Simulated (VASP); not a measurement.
# Ag: density of states

Silver (Ag) in the cubic space group Fm3̄m, with a = 4.085 Å. A PBE calculation with spin–orbit coupling by VASP (14 × 14 × 14 k-points). Zero is the Fermi level.

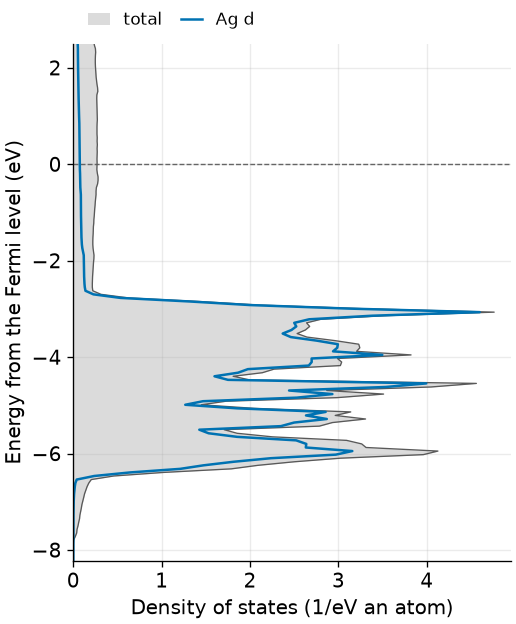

The density of states at the Fermi level is 0.27 per eV and atom. The filled states reach without a break from zero down to about −7.7 eV and hold 11 electrons an atom; taken together they are mostly Ag d (about 85 %). Of the uppermost eV alone Ag d makes up only about 30 %. Measured d states of silver lie about 1 eV deeper. The curves by orbital and the shares of the total count only what lies inside spheres round the atoms; the rest lies between them.

Cost of the run (VASP, SCF and DOS, PBE, spin-orbit, Ag, 1 atom, k-mesh 14×14×14, cutoff 400 eV): 25 s of wall time on 2 MPI ranks of Intel Xeon 6975P-C (Granite Rapids), shared host.
